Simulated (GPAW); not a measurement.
# Optical response of PbI₂

PbI₂, trigonal, space group P3̄m1 (No. 164), with a = 4.555 Å and c = 6.977 Å. The response was computed with LDA in GPAW, with local fields in the random-phase approximation (RPA), on a mesh of 12 × 12 × 12 k-points, with Lorentzian lines of 0.20 eV full width, widened afterwards by a Gaussian of 0.40 eV to dampen the ripples of the k-mesh.

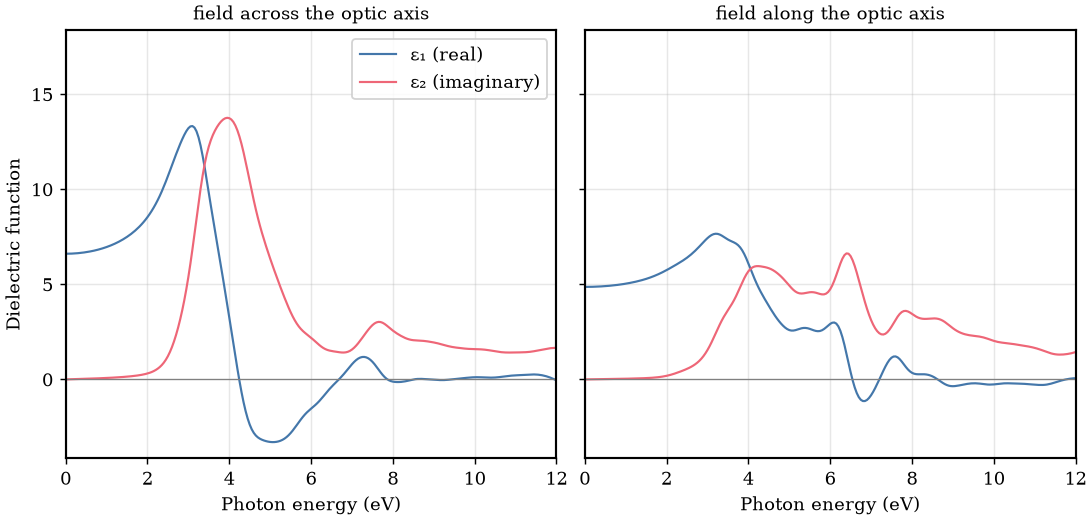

The curve of ε₁ starts from ε∞ = 6.60 with the field across the optic axis, which gives a refractive index of 2.57 for light well below the gap. ε₂ is largest at 4.0 eV, where it reaches 13.8, with a further clear peak at 7.7 eV. ε₁ first turns negative at 4.2 eV. With the field along the optic axis, ε₁ starts from 4.86 (an index of 2.20). ε₂ is largest at 6.4 eV, where it reaches 6.63, with further clear peaks at 4.2 and 7.8 eV. ε₁ first turns negative at 6.5 eV. The smallest vertical gap on the mesh is 2.02 eV.

Small bumps, above all near the onset, can be left over from the k-mesh. Excitons are missing, so measured absorption is stronger near its onset. Two errors of the gap work against each other: LDA as a rule makes it too small, and leaving out spin–orbit coupling, which is sizeable for Pb and I, as a rule makes it too large.

Measured cost of this study's runs, whether or not they are used above (GPAW, LDA, PbI2, 3 atoms, cutoff 450 eV), all on 1 thread of Arm Neoverse V2, shared host:

| run | k-mesh | local-field cutoff | wall time |
| --- | --- | --- | --- |
| SCF | 6×6×4 | – | 14 s |
| states at fixed density | 12×12×12 | – | 22 min |
| dielectric function | 12×12×12 | 120 eV | 3.9 min |

Each time is that of one step. Some steps read the files of earlier runs, which need not all be listed here.
